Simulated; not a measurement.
Molecular dynamics, with input and output: CH$_{6}$AlNO (part 1 of 2)

CH$_{6}$AlNO, computed with RKS r2SCAN-d3bj/def2-SVP.

The geometry comes from this level: PBE0-D4/def2-TZVP. Figures and captions count atoms from 1; the log counts them from 0 in places.

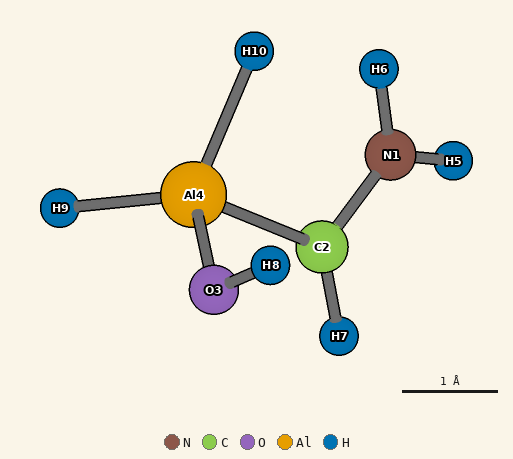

*The starting structure (ball-and-stick view, seen at a tilt; atoms are numbered from 1 in the order of the input). Sticks mark near contacts.*

Bond lengths as drawn: Al–C 2.09 Å, Al–H 1.60 to 1.64 Å, Al–O 1.73 Å, C–H 1.09 Å, C–N 1.29 Å, H–N 1.01 to 1.02 Å and H–O 0.95 Å.

Summary:

```csv
quantity,value
outcome,finished
mean temperature over the second half,166 K
trajectory,"20 steps, 20 fs"
ensemble,nve
temperature in the input,300 K
time step,1 fs
potential energy (last step),−11259.6980 eV
mean-field energy (last step),−11259.6513 eV
dispersion energy (last step),−0.0467 eV
SCF solution under orbital rotations (last step),stable
largest force (length of the vector) (last step),1.536 eV/Å
dipole moment (last step),6.72 D
hardware,"2 threads of Arm Neoverse V1, 23 GiB of memory available, shared host"
wall time,57 s (CPU time 1.8 min)
peak memory,0.4 GiB
```

The program warns: the dispersion correction has no parameters fitted for this combination and takes those fitted for r2SCAN with other terms. So short a trajectory is not equilibrated.

Input:
```yaml
crystal:
  periodic: [false, false, false]
  atoms:
    - {symbol: N, position_ang: [0.871830, -0.456939, -1.410161]}
    - {symbol: C, position_ang: [-0.198291, -0.691607, -0.736288]}
    - {symbol: O, position_ang: [-0.792540, -0.087789, 2.274947]}
    - {symbol: Al, position_ang: [-0.588757, 0.710092, 0.757067]}
    - {symbol: H, position_ang: [1.184307, -0.987816, -2.215397]}
    - {symbol: H, position_ang: [1.436135, 0.340193, -1.107615]}
    - {symbol: H, position_ang: [-0.754672, -1.556309, -1.108724]}
    - {symbol: H, position_ang: [-0.049217, -0.228771, 2.857036]}
    - {symbol: H, position_ang: [-1.882691, 1.463152, 0.187068]}
    - {symbol: H, position_ang: [0.856995, 1.444695, 0.505066]}
basis:
  gaussian: {orbitals: def2-SVP}
hamiltonian: {xc: {name: r2SCAN}, dispersion: d3bj}
md: {timestep: 1 fs, n_steps: 20, ensemble: nve, temperature: 300, initial_velocities: maxwell_boltzmann, seed: 692}
```

Run as:
```bash
dft run in.yaml --threads 2 --pin off --events-out ev --progress --plain --max-ram 4352MiB
```

Output:
```
Warning: the engine holds no damping parameters fitted to this dispersion correction and functional, so the run takes those fitted to r2scan beside the three-body term, which d3bj leaves out (hamiltonian.dispersion, under Limitations)
Functional definition: r2SCAN
  name "r2SCAN"
  cite "Furness, Kaplan, Ning, Perdew & Sun, J. Phys. Chem. Lett. 11, 8208 (2020) doi:10.1021/acs.jpclett.0c02405"
  cite "Furness, Kaplan, Ning, Perdew & Sun, J. Phys. Chem. Lett. 11, 9248 (2020) doi:10.1021/acs.jpclett.0c03077"
  parent r2scan
  parameter k0 = 0.174
  parameter k1 = 0.065
  parameter a1 = 4.9479
  exchange = r2scan_x(k0 = k0, k1 = k1, a1 = a1)
  correlation = r2scan_c
1014 factors; their error is unknown
mean field evaluation 1: about -11251.7370 eV, gradient 6.4e1 eV
mean field evaluation 2: about -11188.8840 eV, gradient 1.5e2 eV
mean field evaluation 4: about -11259.6142 eV, gradient 8.5e0 eV
mean field evaluation 8: about -11259.8079 eV, gradient 3.0e-1 eV
mean field evaluation 16: about -11259.7591 eV, gradient 3.1e-4 eV
mean field -11259.75908200 eV, -413.7885141247 hartree, gradient 1.7e-5 eV, S^2 0.000000; 0 other end points of the search recorded, 0 dependent functions left out
the calculation of the forces begins
reference -11259.75909398 eV, -413.7885145649 hartree; 20, 20 occupied and 70, 70 virtual orbitals, 1014 factors
md step     0: t =     0.00 fs  T =   300.0 K  F+E_penalty+E_count = -11259.80576017 eV  E_kin = 0.310224 eV  conserved = -11259.49553617 eV  (28 SCF iters)
these checks for a lower state are left out or cut short: starts, cluster_reference, orbital_swaps, neighbouring_geometries, increment
1014 factors; their error is unknown
mean field -11259.74702815 eV, -413.7880711537 hartree, gradient 1.3e-5 eV, S^2 0.000000; 0 other end points of the search recorded, 0 dependent functions left out
[... from here on the field's lines of each further geometry are left out, up to the last ...]
md step     1: t =     1.00 fs  T =   288.5 K  F+E_penalty+E_count = -11259.79377959 eV  E_kin = 0.298338 eV  conserved = -11259.49544190 eV  (31 SCF iters)
md step     2: t =     2.00 fs  T =   252.7 K  F+E_penalty+E_count = -11259.75562825 eV  E_kin = 0.261363 eV  conserved = -11259.49426511 eV  (31 SCF iters)
md step     3: t =     3.00 fs  T =   209.4 K  F+E_penalty+E_count = -11259.70946204 eV  E_kin = 0.216548 eV  conserved = -11259.49291370 eV  (32 SCF iters)
md step     4: t =     4.00 fs  T =   177.6 K  F+E_penalty+E_count = -11259.67595264 eV  E_kin = 0.183662 eV  conserved = -11259.49229070 eV  (32 SCF iters)
md step     5: t =     5.00 fs  T =   166.2 K  F+E_penalty+E_count = -11259.66457302 eV  E_kin = 0.171864 eV  conserved = -11259.49270898 eV  (32 SCF iters)
md step     6: t =     6.00 fs  T =   169.8 K  F+E_penalty+E_count = -11259.66917178 eV  E_kin = 0.175549 eV  conserved = -11259.49362325 eV  (32 SCF iters)
md step     7: t =     7.00 fs  T =   175.6 K  F+E_penalty+E_count = -11259.67585284 eV  E_kin = 0.181600 eV  conserved = -11259.49425238 eV  (32 SCF iters)
md step     8: t =     8.00 fs  T =   174.0 K  F+E_penalty+E_count = -11259.67425068 eV  E_kin = 0.179898 eV  conserved = -11259.49435298 eV  (32 SCF iters)
md step     9: t =     9.00 fs  T =   162.5 K  F+E_penalty+E_count = -11259.66199073 eV  E_kin = 0.168023 eV  conserved = -11259.49396752 eV  (31 SCF iters)
md step    10: t =    10.00 fs  T =   146.1 K  F+E_penalty+E_count = -11259.64441265 eV  E_kin = 0.151073 eV  conserved = -11259.49333989 eV  (32 SCF iters)
md step    11: t =    11.00 fs  T =   133.0 K  F+E_penalty+E_count = -11259.63057950 eV  E_kin = 0.137526 eV  conserved = -11259.49305336 eV  (32 SCF iters)
md step    12: t =    12.00 fs  T =   127.2 K  F+E_penalty+E_count = -11259.62480478 eV  E_kin = 0.131542 eV  conserved = -11259.49326296 eV  (32 SCF iters)
md step    13: t =    13.00 fs  T =   127.0 K  F+E_penalty+E_count = -11259.62458746 eV  E_kin = 0.131286 eV  conserved = -11259.49330168 eV  (32 SCF iters)
md step    14: t =    14.00 fs  T =   132.3 K  F+E_penalty+E_count = -11259.62967601 eV  E_kin = 0.136794 eV  conserved = -11259.49288245 eV  (31 SCF iters)
md step    15: t =    15.00 fs  T =   148.3 K  F+E_penalty+E_count = -11259.64602727 eV  E_kin = 0.153336 eV  conserved = -11259.49269099 eV  (31 SCF iters)
md step    16: t =    16.00 fs  T =   176.5 K  F+E_penalty+E_count = -11259.67594480 eV  E_kin = 0.182510 eV  conserved = -11259.49343486 eV  (31 SCF iters)
md step    17: t =    17.00 fs  T =   206.4 K  F+E_penalty+E_count = -11259.70809745 eV  E_kin = 0.213415 eV  conserved = -11259.49468233 eV  (30 SCF iters)
md step    18: t =    18.00 fs  T =   221.5 K  F+E_penalty+E_count = -11259.72421757 eV  E_kin = 0.229030 eV  conserved = -11259.49518757 eV  (31 SCF iters)
md step    19: t =    19.00 fs  T =   215.5 K  F+E_penalty+E_count = -11259.71728160 eV  E_kin = 0.222793 eV  conserved = -11259.49448903 eV  (31 SCF iters)
the calculation of the forces begins
reference -11259.65127071 eV, -413.7845521328 hartree; 20, 20 occupied and 70, 70 virtual orbitals, 1014 factors
1014 factors; their error is unknown
mean field evaluation 192: about -11259.7026 eV, gradient 6.0e-2 eV
mean field -11259.65125873 eV, -413.7845516928 hartree, gradient 1.5e-5 eV, S^2 0.000000; 1 other end points of the search recorded, 0 dependent functions left out
the calculation of the forces begins
reference -11259.65127071 eV, -413.7845521328 hartree; 20, 20 occupied and 70, 70 virtual orbitals, 1014 factors
md step    20: t =    20.00 fs  T =   197.7 K  F+E_penalty+E_count = -11259.69795339 eV  E_kin = 0.204448 eV  conserved = -11259.49350508 eV  (29 SCF iters)
```

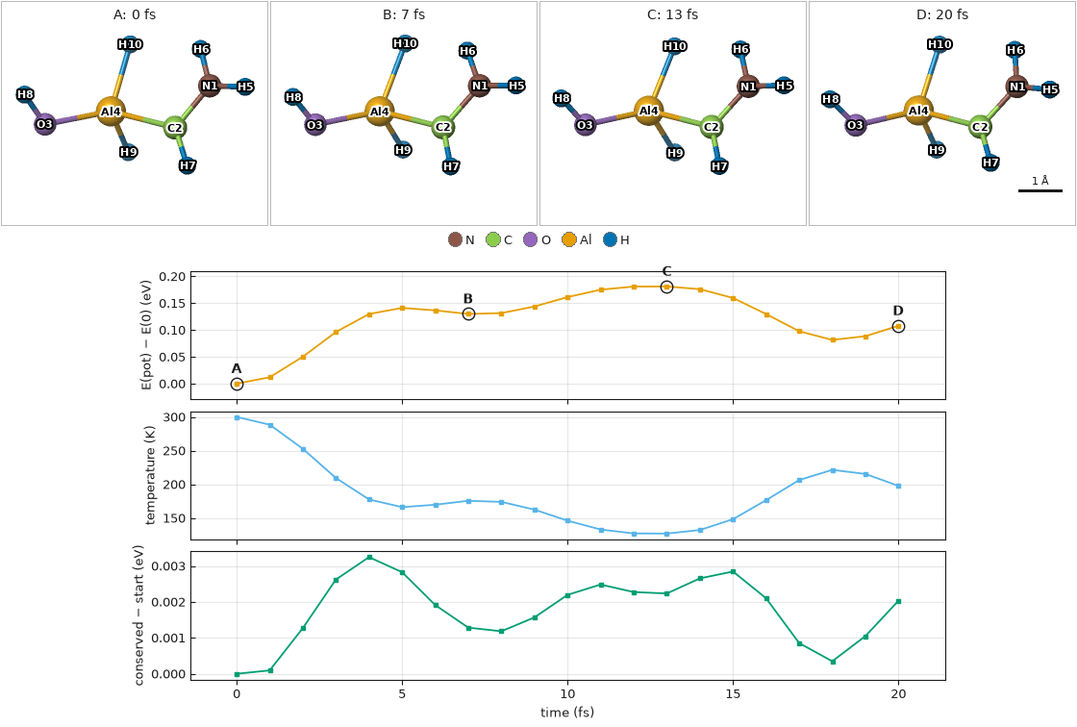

*Frames of the molecular dynamics (ball-and-stick, seen at a tilt) above the curves, on which the letters mark them.*

The trajectory kept here has 21 frames over 20 fs. The temperature starts at 300 K, ranges from 127 to 300 K and averages 166 K over the second half. The potential energy ends 0.108 eV above its first value. The conserved quantity stays within 0.0032 eV. After an unweighted best fit of the last frame on the first, the root-mean-square displacement is 0.11 Å.

```
Total energy: -11259.69796537 eV, -413.7862681298 hartree
Atom 0 at     0.859887    -0.484772    -1.395219 Å, force     0.071918    -0.088323    -0.163246 eV/Å
Atom 1 at    -0.180682    -0.706813    -0.666393 Å, force    -0.171933     0.813920     0.200049 eV/Å
Atom 2 at    -0.765033    -0.180114     2.210149 Å, force     0.092069     0.266035     0.040419 eV/Å
Atom 3 at    -0.605254     0.791890     0.755581 Å, force     0.859614    -1.174154     0.490200 eV/Å
Atom 4 at     1.147576    -1.094835    -2.143042 Å, force     0.314374    -0.385830    -0.557760 eV/Å
Atom 5 at     1.419905     0.355652    -1.258488 Å, force     0.106741     0.351132     0.319243 eV/Å
Atom 6 at    -0.670667    -1.624137    -0.988999 Å, force    -0.343077    -0.484075     0.109194 eV/Å
Atom 7 at    -0.113350    -0.355112     2.900960 Å, force    -0.215919     0.188849    -0.327069 eV/Å
Atom 8 at    -1.842733     1.502830     0.178479 Å, force    -0.826825     0.395467    -0.185857 eV/Å
Atom 9 at     0.811239     1.534572     0.456288 Å, force     0.113038     0.116980     0.074827 eV/Å
Dipole moment:     0.775844    -0.719024    -0.917034 e Å
```

Trajectory as extended XYZ (Å, eV, eV/Å), 21 frames, from step=0 to step=20:
```
10
Properties=species:S:1:pos:R:3:forces:R:3 step=0 time_fs=0.0 energy=-11259.80576 temperature=300.0
N     0.8718   -0.4569   -1.4102    0.1444  -0.0483  -0.1570
C    -0.1983   -0.6916   -0.7363   -0.3600   0.1938   0.4347
O    -0.7925   -0.0878    2.2749   -0.2671  -0.0616   0.0507
Al   -0.5888    0.7101    0.7571    0.0890   0.0785  -0.1893
H     1.1843   -0.9878   -2.2154    0.1597  -0.1878  -0.3339
H     1.4361    0.3402   -1.1076    0.2509   0.3234   0.1019
H    -0.7547   -1.5563   -1.1087   -0.1828  -0.2740  -0.1080
H    -0.0492   -0.2288    2.8570    0.2119  -0.0587   0.2409
H    -1.8827    1.4632    0.1871   -0.0729   0.0138  -0.0230
H     0.8570    1.4447    0.5051    0.0269   0.0208  -0.0169
10
Properties=species:S:1:pos:R:3:forces:R:3 step=1 time_fs=1.0 energy=-11259.79378 temperature=288.5
N     0.8731   -0.4603   -1.4130    0.0124   0.4078   0.4103
C    -0.1973   -0.6909   -0.7319   -0.3576  -0.0669   0.2541
O    -0.7906   -0.0931    2.2709   -0.0785  -0.0701   0.2289
Al   -0.5923    0.7154    0.7586    0.6286  -0.1395  -0.1440
H     1.1870   -0.9850   -2.2145    0.2442  -0.3257  -0.5229
H     1.4276    0.3493   -1.0902    0.1039   0.0277  -0.1035
H    -0.7638   -1.5672   -1.0873   -0.0073  -0.0407  -0.0784
H    -0.0490   -0.2398    2.8614    0.0087  -0.0137   0.0677
H    -1.8461    1.4507    0.1775   -0.4809   0.2522  -0.1465
H     0.8679    1.4472    0.4825   -0.0735  -0.0311   0.0341
10
Properties=species:S:1:pos:R:3:forces:R:3 step=2 time_fs=2.0 energy=-11259.75563 temperature=252.7
N     0.8745   -0.4634   -1.4156   -0.0509   0.6893   0.7433
C    -0.1965   -0.6902   -0.7272   -0.3412  -0.3335   0.0597
O    -0.7886   -0.0985    2.2669    0.1197  -0.0811   0.4140
Al   -0.5956    0.7207    0.7600    1.1349  -0.3626  -0.0822
H     1.1921   -0.9852   -2.2186    0.2306  -0.3053  -0.4700
H     1.4201    0.3586   -1.0738   -0.0330  -0.2548  -0.3022
H    -0.7730   -1.5784   -1.0665    0.1727   0.2033  -0.0482
H    -0.0487   -0.2510    2.8664   -0.2053   0.0383  -0.1206
H    -1.8142    1.4407    0.1664   -0.8674   0.4816  -0.2761
H     0.8780    1.4493    0.4602   -0.1600  -0.0751   0.0822
10
Properties=species:S:1:pos:R:3:forces:R:3 step=3 time_fs=3.0 energy=-11259.70946 temperature=209.4
N     0.8758   -0.4661   -1.4176   -0.0911   0.7111   0.7959
C    -0.1960   -0.6899   -0.7226   -0.2811  -0.5293  -0.1103
O    -0.7866   -0.1039    2.2632    0.2147  -0.0691   0.5065
Al   -0.5985    0.7259    0.7614    1.5194  -0.5418  -0.0431
H     1.1994   -0.9884   -2.2272    0.1198  -0.1378  -0.1875
H     1.4123    0.3656   -1.0603   -0.0969  -0.4275  -0.4503
H    -0.7805   -1.5877   -1.0463    0.3070   0.3807  -0.0432
H    -0.0504   -0.2619    2.8703   -0.3156   0.0719  -0.2270
H    -1.7905    1.4353    0.1528   -1.1457   0.6486  -0.3702
H     0.8866    1.4508    0.4387   -0.2307  -0.1069   0.1292
10
Properties=species:S:1:pos:R:3:forces:R:3 step=4 time_fs=4.0 energy=-11259.67595 temperature=177.6
N     0.8770   -0.4682   -1.4191   -0.1653   0.5272   0.6724
C    -0.1958   -0.6899   -0.7180   -0.1632  -0.6070  -0.2339
O    -0.7845   -0.1093    2.2598    0.1547  -0.0199   0.4559
Al   -0.6009    0.7309    0.7628    1.7075  -0.6306  -0.0697
H     1.2079   -0.9929   -2.2376   -0.0354   0.0855   0.1868
H     1.4035    0.3684   -1.0510   -0.0677  -0.4539  -0.5281
H    -0.7851   -1.5934   -1.0264    0.3657   0.4447  -0.0741
H    -0.0551   -0.2720    2.8719   -0.2694   0.0722  -0.2011
H    -1.7778    1.4361    0.1356   -1.2407   0.7053  -0.3855
H     0.8931    1.4512    0.4184   -0.2862  -0.1235   0.1773
```
